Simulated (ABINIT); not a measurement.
Two runs on LiF (Griceite).

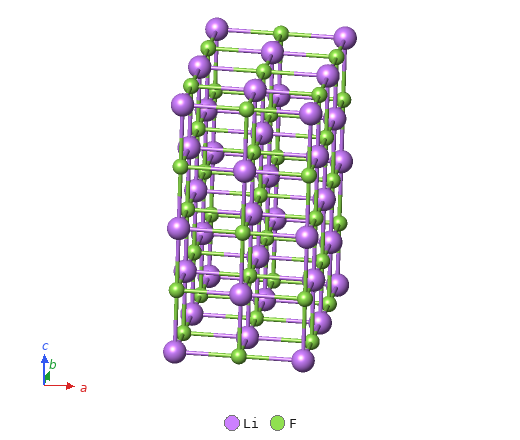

The structure (lithium purple, fluorine green). 1×2×2 conventional cells are drawn. Some periodic images of atoms are drawn too.

The structure is cubic, space group Fm-3m (No. 225). The conventional cell has a = 4.028 Å, b = 4.028 Å, c = 4.028 Å, α = 90.00°, β = 90.00°, γ = 90.00°. Nearest to Li lie 6 F at 2.01 Å. Nearest to F lie 6 Li at 2.01 Å. Farther neighbours and most contacts between anions are not listed.

```cif
data_structure
_symmetry_space_group_name_H-M 'P 1'
_symmetry_Int_Tables_number 1
_cell_length_a 2.8482
_cell_length_b 2.8482
_cell_length_c 2.8482
_cell_angle_alpha 60.000
_cell_angle_beta 60.000
_cell_angle_gamma 60.000
_cell_volume 16.34
loop_
_atom_site_label
_atom_site_type_symbol
_atom_site_fract_x
_atom_site_fract_y
_atom_site_fract_z
_atom_site_occupancy
Li1 Li 0.00000 0.00000 0.00000 1
F2 F 0.50000 0.50000 0.50000 1
```

The cell and positions come from the Crystallography Open Database and are kept as given unless a step says otherwise.

The first (ABINIT, G0W0 on PBE, norm-conserving files, 6×6×6 mesh, 126 bands, screening to 261.2 eV, Godby-Needs plasmon pole) moved the gap on the mesh from 9.11 eV to 13.42 eV.

What gap does the second give (ABINIT, evGW on PBE, norm-conserving files, 6×6×6 mesh, 126 bands, screening to 261.2 eV, Godby-Needs plasmon pole, carried to self-consistency)?

15.19 eV, that is +1.77 eV from the first. Updating W too weakens the screening and widens the gap further.

In the updated screening the q = 0 part is built from Kohn-Sham bands under a rigid shift, the other q from the quasiparticle levels.

Measured cost of this study's runs, whether or not they are used above (ABINIT, PBE, LiF, 2 atoms, cutoff 36 Ha), all on 4 MPI ranks of Intel Xeon Platinum 8488C (Sapphire Rapids), shared host:

| run | k-mesh | bands | screening cutoff | frequencies | runs | wall time |
| --- | --- | --- | --- | --- | --- | --- |
| SCF | 8×8×8 | – | – | – | 1 | 3.8 s |
| states at fixed density | 6×6×6 | 134 | – | – | 1 | 5.8 s |
| screening | 6×6×6 | 126 | 9.6 Ha | plasmon pole | 1 | 66 s |
| G0W0 self-energy | 6×6×6 | 126 | 9.6 Ha | plasmon pole | 1 | 6.8 s |
| screening, one cycle | 6×6×6 | 126 | 9.6 Ha | plasmon pole | 8 | 3.8 to 87 s each |
| evGW self-energy, one cycle | 6×6×6 | 126 | 9.6 Ha | plasmon pole | 4 | 10 to 11 min each |

Each time is that of one step. Some steps read the files of earlier runs, which need not all be listed here.

[Paths, hosts, dates, memory and timing lines, banners, echoed tables and standing remarks are left out of the program output.]

[Logs are printed without paths, hosts, clocks, repeated set-up lines and the standing remarks that a program may print on its own settings, such as how far it seeks lower states.]

[Runs of the session that timed out or met a known fault of the program may be left out.]

[Hosts, paths, dates, database ids (printed as entryN), source tags and the programs' standing remarks are cut or masked in the printed files.]

[G0W0 gaps are taken among the corrected bands and points alone; a level outside them can change the order at an edge.]

[Where the unnamed code stands beside ABINIT at settings called matched, ABINIT's density can come from a denser mesh and the files from another edition; pairs whose starting gaps differed by over 0.03 eV were left out, so agreement reads better than it is.]
